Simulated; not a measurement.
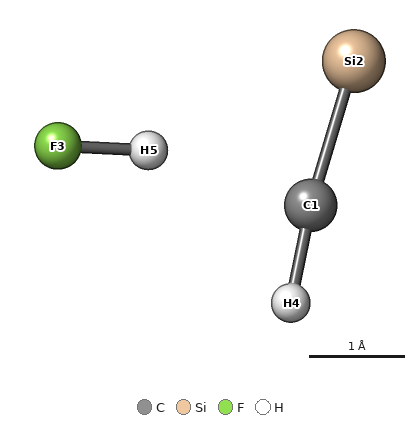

The structure as given in the input (ball-and-stick view, seen at a tilt; atoms are numbered from 1 in the order of the input). Bond lengths as drawn: C–H 1.08 Å, C–Si 1.64 Å and F–H 0.98 Å.

CH₂FSi (charge −1): single-point calculation

The run: single-point calculation of CH₂FSi, charge −1. Method and program: RKS PBE-D4/def2-TZVPPD.

The geometry comes from this level: PBE0-D4/def2-TZVPD.

**The input**
```yaml
crystal:
  periodic: [false, false, false]
  atoms:
    - {symbol: C, position_ang: [-0.583394, -0.230765, -0.214848]}
    - {symbol: Si, position_ang: [0.767902, -0.881426, 0.446780]}
    - {symbol: F, position_ang: [0.385642, 2.386763, -0.386412]}
    - {symbol: H, position_ang: [-1.512734, 0.112012, -0.647932]}
    - {symbol: H, position_ang: [0.203952, 1.428600, -0.256344]}
basis:
  gaussian: {orbitals: "def2-TZVPPD.json"}
total_charge: -1
hamiltonian: {xc: pbe, dispersion: d4}
```

Run as:
```bash
dft run in.yaml --threads 2 --pin off --events-out ev --progress --plain --max-ram 4352MiB
```

**The program's output**
```
Functional definition: PBE
  name "PBE"
  cite "Perdew, Burke & Ernzerhof, Phys. Rev. Lett. 77, 3865 (1996) doi:10.1103/PhysRevLett.77.3865"
  parent pbe
  parameter kappa = 0.804
  parameter beta = 0.06672455060314922
  exchange = pbe_x(kappa = kappa, mu = beta*pi^2/3)
  correlation = pbe_c(beta = beta)
794 factors; their error is unknown
mean field evaluation 1: about -11646.5717 eV, gradient 6.7e1 eV
mean field evaluation 2: about -11577.9604 eV, gradient 1.4e2 eV
mean field evaluation 4: about -11651.4965 eV, gradient 4.5e1 eV
mean field evaluation 8: about -11657.0932 eV, gradient 1.9e-1 eV
mean field evaluation 16: about -11657.0762 eV, gradient 1.4e-4 eV
mean field -11657.07623276 eV, -428.3896501039 hartree, gradient 3.3e-5 eV, S^2 0.000000; 0 other end points of the search recorded, 0 dependent functions left out
reference -11657.07627499 eV, -428.3896516559 hartree; 16, 16 occupied and 143, 143 virtual orbitals, 794 factors
Total energy: -11657.16711362 eV, -428.3929899139 hartree
```

**Results in brief**

| quantity | value |
| --- | --- |
| outcome | converged |
| total energy | −11657.1671 eV |
| mean-field energy | −11657.0763 eV |
| dispersion energy | −0.0908 eV |
| SCF solution under orbital rotations | stable |
| hardware | 2 threads of Arm Neoverse V1, 95 GiB of memory available, shared host |
| wall time | 1.6 s (CPU time 2.9 s) |
| peak memory | 0.15 GiB |
